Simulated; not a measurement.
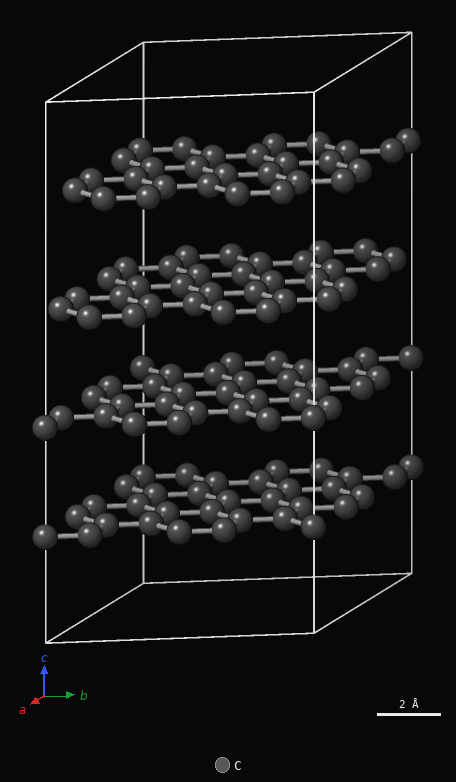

Fig. 1: The structure as given in the input (ball-and-stick view of the 2 × 2 repeat of the cell, with the vacuum cut short, seen slightly off an axis). An atom can appear more than once, as a periodic image. Near neighbours in the periodic cell (some may lie outside the picture): C has 3 C at 1.45 Å.

# Single-point calculation of C

C (slab, 24 atoms in the cell), computed with DFT PBEsol, scalar-relativistic, plane waves, PAW, no spin polarisation.

The structure derives from an entry of the Crystallography Open Database. It belongs to a series of runs on one base structure; here: the substrate alone at its places in the stack. Figures and captions count atoms from 1; the log counts them from 0 in places.

The input:
```yaml
crystal:
  lattice:
    - [4.3525096258, 0.0, 0.0]
    - [-2.1762548129, 3.7693839062, 0.0]
    - [0.0, 0.0, 31.1982840285]
  atoms:
    - { symbol: C, position: [0.6725948215, 0.6639469848, 0.1671506026] }
    - { symbol: C, position: [0.3392617215, -0.0027198003, 0.1671505972] }
    - { symbol: C, position: [0.0059285351, 0.330613914, 0.1671505879] }
    - { symbol: C, position: [0.3392599067, 0.6639470659, 0.1671598492] }
    - { symbol: C, position: [0.005926627, -0.0027195406, 0.167159929] }
    - { symbol: C, position: [0.6725932971, 0.3306137706, 0.1671595986] }
    - { symbol: C, position: [0.3433803494, 0.6639327697, 0.2827542645] }
    - { symbol: C, position: [0.0100477044, -0.002733077, 0.2827543728] }
    - { symbol: C, position: [0.6767142448, 0.3305996911, 0.282754516] }
    - { symbol: C, position: [0.0100461819, 0.6639324951, 0.2827742747] }
    - { symbol: C, position: [0.6767131525, -0.0027330396, 0.2827744099] }
    - { symbol: C, position: [0.3433795814, 0.3305995889, 0.2827741579] }
    - { symbol: C, position: [0.0218803459, 0.6645762176, 0.3980747937] }
    - { symbol: C, position: [0.688539402, -0.0021095959, 0.398074652] }
    - { symbol: C, position: [0.3552066336, 0.3312344053, 0.3980621206] }
    - { symbol: C, position: [0.6884846325, 0.6645549053, 0.398065694] }
    - { symbol: C, position: [0.3551583396, -0.0020968995, 0.3980676742] }
    - { symbol: C, position: [0.0218446959, 0.3312285412, 0.3980719214] }
    - { symbol: C, position: [0.7532865706, 0.6719544122, 0.514957584] }
    - { symbol: C, position: [0.4203547328, 0.0060735955, 0.5149543755] }
    - { symbol: C, position: [0.0874420916, 0.3390123551, 0.514914643] }
    - { symbol: C, position: [0.4202631561, 0.6719573105, 0.5149402564] }
    - { symbol: C, position: [0.087333195, 0.0061151269, 0.5149327803] }
    - { symbol: C, position: [0.7532024301, 0.3390347991, 0.5149596383] }
basis:
  ecutwfc: 420
kpoints:
  mp_grid: { grid: [9, 9, 1] }
hamiltonian:
  xc: pbesol
scf:
  occupations: { method: gaussian, width: 0.1 }
output:
  forces: true
  stress: true
  eigenvalues: true
efield:
  axis: 3
  dipole_correction: true
  ramp_width: 0.04
```

Run on 4 threads of Intel Xeon @ 2.50GHz (Skylake/Cascade Lake), 192 GiB of memory available, shared host.

Command:
```bash
dft run input.yaml --threads 4 --pin off --max-ram 10240MiB --backend cpu --events-out ev --progress --plain --runs-dir out
```

Log:
```
Engine: dft, x86_64-unknown-linux-gnu
Pseudopotentials: kind: paw
Pseudopotential: C, paw, valence charge 4, recommended cutoff 420 eV (normal), C.paw
Functional definition: PBEsol
  exchange = pbesol_x
  correlation = pbesol_c
Crystal: 24 atoms, lattice volume = 511.848 Å³
Basis set: ecut = 420 eV, 10059 PW (Γ), exchange–correlation on 60×60×432 points (8 copies of the dense FFT grid, shifted against one another)
Bands: 72, of which v1, the nominal top of the filled ones, is band 48 counted from 1 (47 counted from 0)
Symmetry: 1 space group operations
Space group: P1 (ITA 1), of the structure as read, at distance tolerance 8.0e-5 Å
k-points: 41 of 81 (time reversal used)
Non-local potential: C, projectors of the file, l = 0: 2, l = 1: 2, l = 2: 1
PAW form: soft (Blöchl's): semilocal exchange-correlation on the pseudo side does not see the compensation charge
PAW frozen core: C, regenerated for the run's functional, and the local potential with it (the file was generated under x = pbe(κ = 0.804, μ = 0.2195149727645171), c = pbe(β = 0.06672455060314922))
PAW one-centre angular grid: C, 110 points (default); XC on 64 Gauss nodes
Initial density: superposition of atomic densities (neutral atoms: chi_scale 0, normalization atom), corrected by the library's trained network
Initial wavefunctions: pseudopotential atomic-orbital guess
Functional: x = pbesol(κ = 0.804, μ = 0.12345679012345678), c = pbesol(β = 0.046)
SCF iter   1: F=—  HF=-5919.784181 eV  |F-HF|=—  |Δ(HF+E_count)|=         —  Δρ=2.85e-3  dr2=2.08e-2  ethr=1.77e-3  p=0.000 e·Å  D=8.03e-6 V/Å  ΔV_dip=-0.00 eV  dr2_dipole=5.90e-5  V_vac-E_F(+/−)=4.54/4.54 eV  ⟨swp⟩=16.3  Hψ=23241  notcnv=0  defer=214
efield: sawtooth ramp at fractional position 0.8211 (placed from the atoms, in the widest stretch of the axis that holds none; the zero of the levels goes with the place), width 0.0400; the density the first Hamiltonian is built on has a dipole p = 0.000 e·Å; the dipole correction subtracts the counter field D = 8.03e-6 V/Å, which shifts the + side's vacuum level by -0.00 eV against the − side's; the planar-averaged density in the ramp window peaks in size at 8.0e-6 e/Å³
preconditioner: auto → LDOS  [metal: Δε(μ)=0.021 eV  Ē_g=14.503 eV  σ=0.100 eV  W_gap=0.12  n_scr=98 (ndim 8)  ℏωp=16.1 eV  f_vac=0.537  D(μ)=0.57/eV (n_scr^D=4)  β→1.0]
SCF iter   2: F=—  HF=-5919.788447 eV  |F-HF|=—  |Δ(HF+E_count)|=   4.27e-3  Δρ=5.53e-4  dr2=6.05e-3  ethr=2.17e-5  p=-0.001 e·Å  D=-1.98e-4 V/Å  ΔV_dip=0.01 eV  dr2_dipole=6.21e-7  V_vac-E_F(+/−)=4.47/4.46 eV  ⟨swp⟩=2.0  Hψ=5331  notcnv=0  defer=460
SCF iter   3: F=—  HF=-5919.788801 eV  |F-HF|=—  |Δ(HF+E_count)|=   3.54e-4  Δρ=4.93e-4  dr2=8.22e-3  ethr=6.30e-6  p=0.001 e·Å  D=2.49e-4 V/Å  ΔV_dip=-0.01 eV  dr2_dipole=1.71e-6  V_vac-E_F(+/−)=4.51/4.51 eV  ⟨swp⟩=3.0  Hψ=5219  notcnv=0  defer=460
SCF iter   4: F=—  HF=-5919.787152 eV  |F-HF|=—  |Δ(HF+E_count)|=   1.65e-3  Δρ=2.12e-4  dr2=1.23e-3  ethr=6.30e-6  p=0.000 e·Å  D=1.06e-4 V/Å  ΔV_dip=-0.00 eV  dr2_dipole=1.11e-7  V_vac-E_F(+/−)=4.51/4.51 eV  ⟨swp⟩=2.0  Hψ=3279  notcnv=0  defer=460
SCF iter   5: F=—  HF=-5919.786849 eV  |F-HF|=—  |Δ(HF+E_count)|=   3.03e-4  Δρ=5.11e-5  dr2=7.59e-5  ethr=1.28e-6  p=0.000 e·Å  D=2.22e-5 V/Å  ΔV_dip=-0.00 eV  dr2_dipole=7.23e-8  V_vac-E_F(+/−)=4.50/4.50 eV  ⟨swp⟩=2.0  Hψ=3431  notcnv=0  defer=460
SCF iter   6: F=—  HF=-5919.787360 eV  |F-HF|=—  |Δ(HF+E_count)|=   5.11e-4  Δρ=1.07e-5  dr2=1.51e-6  ethr=7.90e-8  p=0.000 e·Å  D=1.34e-5 V/Å  ΔV_dip=-0.00 eV  dr2_dipole=8.03e-10  V_vac-E_F(+/−)=4.50/4.50 eV  ⟨swp⟩=2.0  Hψ=3447  notcnv=0  defer=460
SCF iter   7: F=-5919.787360 eV  HF=-5919.787360 eV  |F-HF|=7.23e-8  |Δ(HF+E_count)|=   3.42e-7  Δρ=3.90e-6  dr2=8.06e-8  ethr=1.04e-10  p=0.000 e·Å  D=7.05e-6 V/Å  ΔV_dip=-0.00 eV  dr2_dipole=2.53e-10  V_vac-E_F(+/−)=4.50/4.50 eV  ⟨swp⟩=26.5  Hψ=24160  notcnv=0
SCF 1 converged in 7 iterations: F = -5919.787360 eV  dr2 = 8.06e-8
  greatest PAW one-centre occupation: 0.659 electrons in one spin orbital (limit 2), on the C atom at site 14 (counted from 0), in its partial waves of l = 0
```

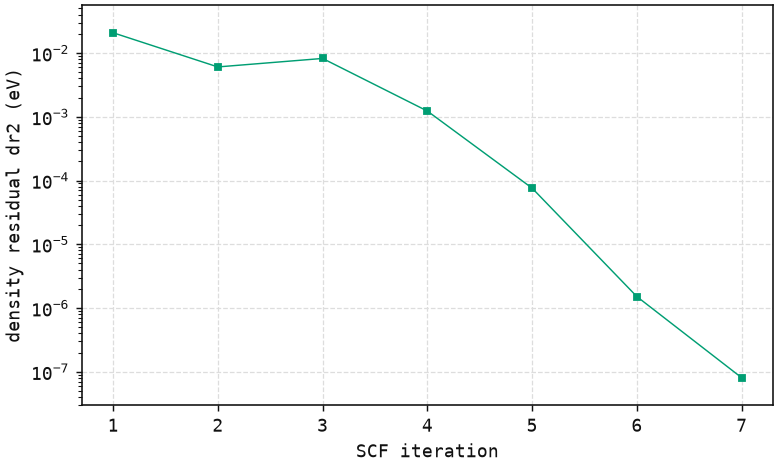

Fig. 2: Convergence of the self-consistent field: density residual dr2 against the SCF iteration. The residual falls almost steadily, with no more than small rises.

```
SCF converged after 7 iterations
Free energy (F): -5919.787360 eV
Harris-Foulkes:  -5919.787360 eV  (|F-HF|=7.23e-8)
Internal energy: -5919.784499 eV  (E = F + TS)
E sigma→0 (E₀):  -5919.785930 eV
Entropy (-TS):   -0.002861 eV (-0.119 meV/atom)
Fermi energy:    0.232217 eV
Dipole field:    D = 0.000020 V/Å  (p = 0.000058 e·Å, saw-weighted, corrected)
Work function:   Φ+ = 4.4993 eV   Φ− = 4.4999 eV
Levels:          The Fermi level and band energies are counted from a zero that moves with the ramp; work functions are not
--- Per-component energies (eV) ---
  E_band       = -832.675077
  E_kinetic    = 2133.904984
  E_local      = -83691.421239  (includes V_loc(G=0)·N_el)
  E_nonlocal   = 646.787073
  E_hartree    = 40821.228362
  E_xc         = -1129.550138
  E_vxc        = -1403.131593  (∫ρ·V_xc dr)
  E_paw        = -2286.974274  (= ΣΔE_a)
  E_vpaw       = -161.253173  (= ΣTr[D̂ρ^β])
  E_aug_tail   = 0.000175  (compensation charges beyond the density's cutoff)
  E_efield     = 0.000000  (sawtooth field / dipole correction)
  E_vefield    = 0.000020  (∫n·V_field dr)
  E_ewald      = 37585.734146
  E_core_change = 0.506412  (= ΣΔE_core)
  E_smearing   = -0.002861  (= −TS)
  E_closure    = 0.000000  (closes the sum)
  Σ components = -5919.787360   (vs F -5919.787360, Δ=0.00e0)
--- Forces (eV/Å), atoms counted from 1 ---
  atom   1  C     -0.00025777     0.00001931    -0.00139224
  atom   2  C     -0.00032993     0.00004991    -0.00138991
  atom   3  C     -0.00031594    -0.00003409    -0.00138638
  atom   4  C      0.00070283    -0.00000609     0.00110633
  atom   5  C      0.00069682    -0.00001368     0.00107217
  atom   6  C      0.00068976    -0.00001119     0.00121412
  atom   7  C     -0.00026277    -0.00004255    -0.00241237
  atom   8  C     -0.00032699    -0.00003126    -0.00245908
  atom   9  C     -0.00046921     0.00001691    -0.00251929
  atom  10  C      0.00132658     0.00019948     0.00106985
  atom  11  C      0.00140366    -0.00001761     0.00101247
  atom  12  C      0.00133363     0.00012843     0.00112543
  atom  13  C     -0.00878137    -0.00429884    -0.01277506
  atom  14  C     -0.00949372     0.00231719    -0.01271366
  atom  15  C     -0.00764242    -0.00111387    -0.00742310
  atom  16  C      0.01429279     0.00172169     0.01460628
  atom  17  C      0.01457283     0.00035723     0.01376077
  atom  18  C      0.00708049     0.00128891     0.01198508
  atom  19  C      0.02763131     0.08453016    -0.01061464
  atom  20  C      0.02571659    -0.07789555    -0.00923805
  atom  21  C     -0.12473554     0.00384804     0.00775813
  atom  22  C     -0.03007709     0.08219678     0.00493416
  atom  23  C     -0.02774069    -0.08965628     0.00815941
  atom  24  C      0.11498473    -0.00355341    -0.00350924
  max |Σ_I F_I| component: 2.88e-5 eV/Å
--- Stress (GPa, compression-positive) ---
      -10.726619      -0.000893      -0.022176
       -0.000893     -10.729655      -0.000890
       -0.022176      -0.000890       0.002657
  P = ⅓ Tr σ = -7.1512 GPa (-71.512 kbar)
--- Band table (eV; the first three rows and the last of 41) ---
  k-point 0: bands = ["-18.8610", "-18.8183", "-18.7674", "-18.7188", "-12.1620", "-12.1604", "-12.1559", "-12.1558", "-12.1534", "-12.1506", "-12.1331", "-12.1299", "-12.1299", "-12.1233", "-12.1058", "-12.1014", "-12.1010", "-12.0979", "-12.0943", "-12.0927", "-9.9667", "-9.9587", "-9.9587", "-9.9568", "-9.9536", "-9.9531", "-9.9514", "-9.9480", "-7.5817", "-7.2520", "-6.8422", "-6.4572", "-2.7913", "-2.7858", "-2.7858", "-2.7831", "-2.7813", "-2.7782", "-2.7781", "-2.7734", "-0.0181", "-0.0161", "0.0055", "0.0058", "0.0346", "0.0454", "0.2219", "0.2325", "0.2326", "0.2418", "0.4196", "0.4318", "0.4625", "0.4634", "0.4863", "0.4879", "3.8891", "4.0709", "4.6962", "5.0690", "5.3550", "6.2854", "6.3978", "7.7459", "7.9348", "8.1562", "8.1656", "8.1660", "8.1753", "8.1765", "8.1805", "8.1880"]
  k-point 1: bands = ["-18.7666", "-18.7241", "-18.6735", "-18.6252", "-13.2000", "-13.1759", "-13.1456", "-13.1162", "-12.7937", "-12.7814", "-12.7749", "-12.7550", "-11.9114", "-11.9051", "-11.9025", "-11.8971", "-11.3404", "-11.3305", "-11.3243", "-11.3072", "-9.5415", "-9.5333", "-9.5308", "-9.5207", "-9.3724", "-9.3612", "-9.3448", "-9.3281", "-7.4682", "-7.1399", "-6.7318", "-6.3485", "-3.1717", "-3.1672", "-3.1639", "-3.1579", "-2.9879", "-2.9832", "-2.9800", "-2.9753", "-1.1652", "-0.9801", "-0.8166", "-0.7509", "-0.6998", "-0.6517", "-0.5502", "-0.5091", "0.9922", "1.0696", "1.1182", "1.1624", "1.1726", "1.2953", "1.3353", "1.4571", "4.0127", "4.1967", "4.8211", "5.1944", "5.4816", "6.4036", "6.5237", "7.8676", "8.0326", "8.2222", "8.2384", "8.2461", "8.2482", "8.5298", "8.5409", "8.5515"]
  k-point 2: bands = ["-18.4838", "-18.4422", "-18.3926", "-18.3451", "-14.4113", "-14.3820", "-14.3461", "-14.3112", "-13.2816", "-13.2682", "-13.2616", "-13.2409", "-12.2060", "-12.1927", "-12.1901", "-12.1779", "-10.3843", "-10.3763", "-10.3701", "-10.3544", "-8.6981", "-8.6888", "-8.6857", "-8.6754", "-8.1206", "-8.1092", "-8.0928", "-8.0752", "-7.1293", "-6.8049", "-6.4020", "-6.0242", "-4.1433", "-4.1404", "-4.1358", "-4.1287", "-3.5616", "-3.5565", "-3.5535", "-3.5490", "-2.4527", "-2.2172", "-1.9292", "-1.6703", "-1.4865", "-1.3634", "-1.3155", "-1.1712", "1.5050", "1.5614", "1.6020", "1.6400", "2.4379", "2.5509", "2.5899", "2.7067", "4.3834", "4.5742", "5.1953", "5.5712", "5.8610", "6.7579", "6.9012", "8.2256", "8.3032", "8.4152", "8.4404", "8.4481", "8.5040", "9.3564", "9.3720", "9.3851"]
  k-point 40: bands = ["-17.6415", "-17.6024", "-17.5556", "-17.5107", "-15.9911", "-15.9567", "-15.9154", "-15.8755", "-14.4291", "-14.4006", "-14.3657", "-14.3320", "-11.8072", "-11.7861", "-11.7590", "-11.7318", "-9.1092", "-9.0951", "-9.0762", "-9.0573", "-6.7788", "-6.7710", "-6.7588", "-6.7456", "-6.4211", "-6.4113", "-6.3983", "-6.3850", "-6.3636", "-6.3560", "-6.3462", "-6.3346", "-6.1278", "-5.8166", "-5.4318", "-5.0721", "-4.7889", "-4.7845", "-4.7761", "-4.7662", "-4.2153", "-3.9371", "-3.5958", "-3.2809", "-2.6449", "-2.4427", "-2.1972", "-1.9851", "2.0789", "2.2437", "2.4431", "2.6097", "4.3731", "4.4867", "4.6301", "4.7520", "5.4909", "5.7010", "6.3053", "6.7008", "6.9866", "7.4950", "7.5457", "7.5725", "7.6058", "7.6269", "7.6652", "7.6730", "7.7322", "7.7451", "7.8726", "7.9262"]
```

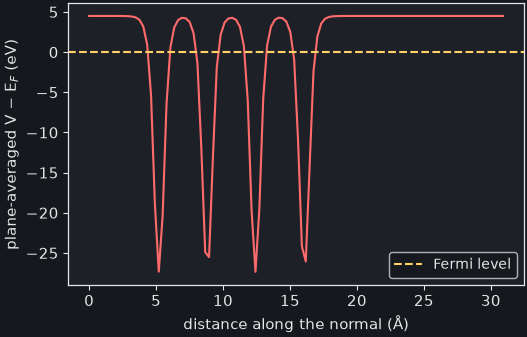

Fig. 3: Plane average of the electrostatic potential energy of an electron across the cell, from the Fermi level. The vacuum level lies 4.50 eV above the Fermi level.

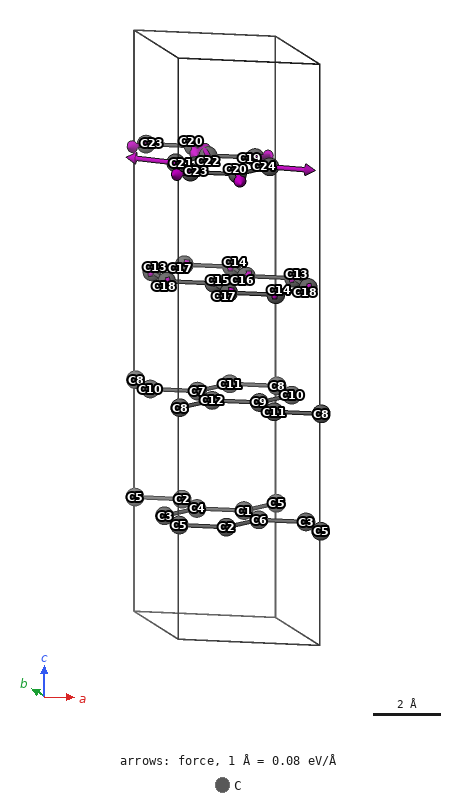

Fig. 4: Forces on the atoms as pink arrows (ball-and-stick view of the cell of the calculation, with the vacuum cut short, seen slightly off an axis; atoms are numbered from 1 in the order of the input); the smallest are left out. The largest act on C21 (0.13 eV/Å); C24 (0.12 eV/Å); C19, C23 (0.09 eV/Å); C22 (0.09 eV/Å), among others. The geometry is not a stationary point of this energy.

Results in brief:

```tsv
quantity	value
outcome	converged
electrons treated	96
free energy	−5919.7874 eV
work function, top face	4.50 eV
work function, bottom face	4.50 eV
Fermi energy	0.232 eV
gap on the k-point mesh	none (metallic)
work function (upper face)	4.50 eV
largest force (length of the vector)	0.125 eV/Å
wall time	54 s (CPU time 3.5 min)
peak memory	1.8 GiB
```
